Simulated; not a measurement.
## Run report: C₁₂F, single-point calculation (part 1 of 4)

C₁₂F (slab, 13 atoms in the cell), computed with DFT PBE+D3(BJ), scalar-relativistic, plane waves, PAW, PAW set soft_1, spin-polarised.

The structure derives from an entry of the Crystallography Open Database. Figures and captions count atoms from 1; the log counts them from 0 in places.

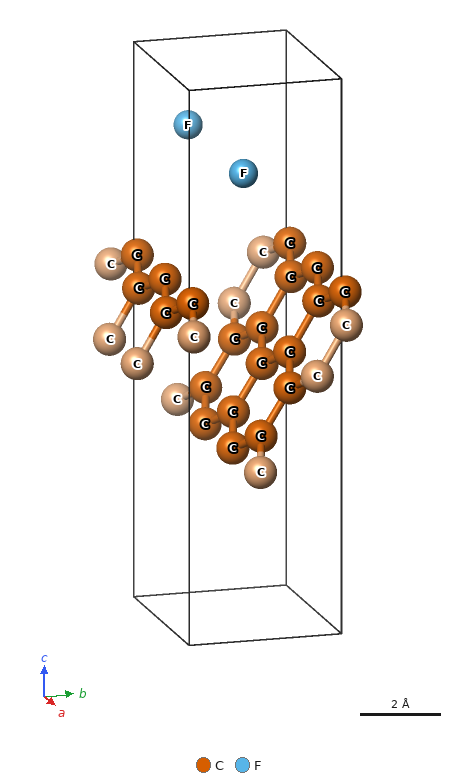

Figure 1. The structure (ball-and-stick view of the cell of the calculation, with the vacuum cut short, seen slightly off an axis; neighbours outside the cell are drawn fainter). An atom can appear more than once, as a periodic image.

**Input file**
```yaml
crystal:
  lattice:
    - [4.9311586499, 0.0, 0.0]
    - [0.0, 4.0098697868, 0.0]
    - [0.0, 0.0, 21.5014222695]
  atoms:
    - { symbol: C, position: [0.25, 0.3776970812, 0.1860342051] }
    - { symbol: C, position: [0.75, 0.3776970812, 0.1860342051] }
    - { symbol: C, position: [0.0, 0.4720802729, 0.2140334862] }
    - { symbol: C, position: [0.5, 0.4720802729, 0.2140334862] }
    - { symbol: C, position: [0.0, 0.6609561993, 0.2700645448] }
    - { symbol: C, position: [0.5, 0.6609561993, 0.2700645448] }
    - { symbol: C, position: [0.25, 0.7503682393, 0.2976235638] }
    - { symbol: C, position: [0.75, 0.7503682393, 0.2976235638] }
    - { symbol: C, position: [0.25, 0.9412923823, 0.3569251107] }
    - { symbol: C, position: [0.75, 0.9412923823, 0.3569251107] }
    - { symbol: C, position: [0.0, 0.0234307025, 0.3814362681] }
    - { symbol: C, position: [0.5, 0.0234307025, 0.3814362681] }
    - { symbol: F, position: [0.0, 0.3567640358, 0.5349144873], spin: 1.0 }
basis:
  ecutwfc: 420
kpoints:
  mp_grid: { grid: [6, 7, 1] }
hamiltonian:
  xc: pbe
  pseudopotentials: { kind: paw, paw: { folder: soft_1 } }
  dispersion: d3bj
scf:
  occupations: { method: gaussian, width: 0.05 }
output:
  forces: true
  eigenvalues: true
  populations: true
  write_density: true
  write_potential: true
  elf: true
  volumetric_format: npy
magnetization:
  spin_polarized: true
efield:
  axis: 3
  dipole_correction: true
  ramp_width: 0.04
```

Launch command:
```bash
dft run input.yaml --threads 2 --pin off --max-ram 6144MiB --backend cpu --events-out ev --progress --plain --runs-dir out
```

**The program's output**
```
Engine: dft, x86_64-unknown-linux-gnu
Pseudopotentials: kind: paw
Pseudopotential: C, paw, valence charge 4, recommended cutoff 420 eV (normal), [file]
Pseudopotential: F, paw, valence charge 7, recommended cutoff 420 eV (normal), [file]
Functional definition: PBE
  parameter kappa = 0.804
  parameter beta = 0.06672455060314922
  exchange = pbe_x(kappa = kappa, mu = beta*pi^2/3)
  correlation = pbe_c(beta = beta)
Crystal: 13 atoms, lattice volume = 425.154 Å³
Basis set: ecut = 420 eV, 8347 PW (Γ), exchange–correlation on 72×54×288 points (8 copies of the dense FFT grid, shifted against one another)
Bands: 41, of which v1, the nominal top of the filled ones, is band 28 counted from 1 (27 counted from 0)
Symmetry: 2 space group operations
k-points: 16 of 42 (time reversal used)
Non-local potential: C, projectors of the file, l = 0: 2, l = 1: 2, l = 2: 1
Non-local potential: F, projectors of the file, l = 0: 2, l = 1: 2, l = 2: 1
PAW form: soft (Blöchl's): semilocal exchange-correlation on the pseudo side does not see the compensation charge
PAW one-centre angular grid: C, 110 points (default); XC on 64 Gauss nodes
PAW one-centre angular grid: F, 110 points (default); XC on 64 Gauss nodes
Starting moments: Σ|m| = 1 μB on 1 of 13 sites
Initial wavefunctions: pseudopotential atomic-orbital guess
Functional: x = pbe(κ = 0.804, μ = 0.2195149727645171), c = pbe(β = 0.06672455060314922)
```

The PBE+D3(BJ) single point behind this (13 atoms in its input) took 4.5 min of wall time on 2 threads of Intel Xeon 6975P-C (Granite Rapids), with a peak memory of 1.4 GiB. The host was shared with other jobs. The program was a development build.
